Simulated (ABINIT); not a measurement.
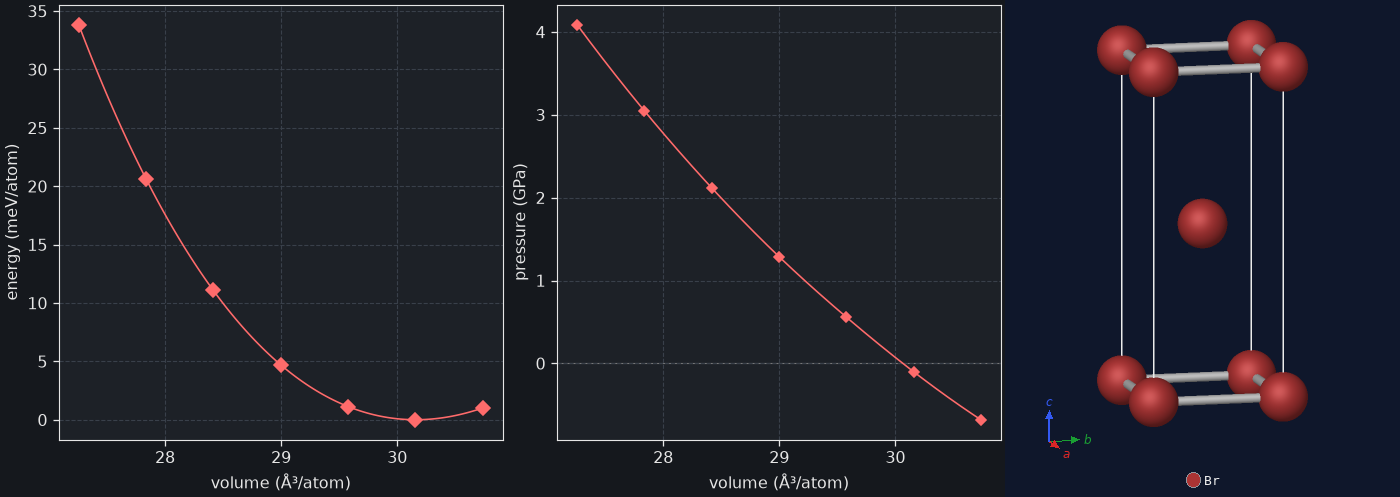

The plot gives the computed energy and pressure against volume for Br, space group I4/mmm (No. 139). The conventional cell is drawn beside the plot.

Cell as given: a = 4.105 Å, b = 4.105 Å, c = 4.105 Å, α = 139.42°, β = 139.42°, γ = 58.73°; 1 atom.

Method: plane-wave DFT, no spin polarisation; energies at scaled volumes of the given cell, shape and fractions fixed, counted from the fit's minimum, third-order Birch-Murnaghan fit (ABINIT 10.8.3). Level: PBE.

```
         setting                      value
          k mesh                   13×13×13
     occupations                Fermi–Dirac
  smearing width                    0.05 eV
      potentials           JTH PAW PBE v2.0
     wave cutoff                   408.2 eV
program settings  ecut fine grid 816.342 eV
```

Q: How stiff is the solid, and where is its volume at rest?

A: A third-order Birch–Murnaghan fit gives V0 = 30.16 Å³/atom, B0 = 30.6 GPa and B′ = 6.0.

Q: What does the pressure do across the range?

A: It falls from 4.09 GPa at volume 27.26 Å³/atom to −0.68 GPa at 30.74 Å³/atom, and changes sign near 30.07 Å³/atom.

Note: pressures at fixed basis lie under the slope of the energies; shape and atomic fractions are frozen while scaling, which makes layered, chain and framework solids too stiff.

The PBE equation of state behind this took 3.8 min on one thread of Arm Neoverse V1. Launch command: `abinit run.abi > log 2>&1`. The host was shared, so the time is rough.
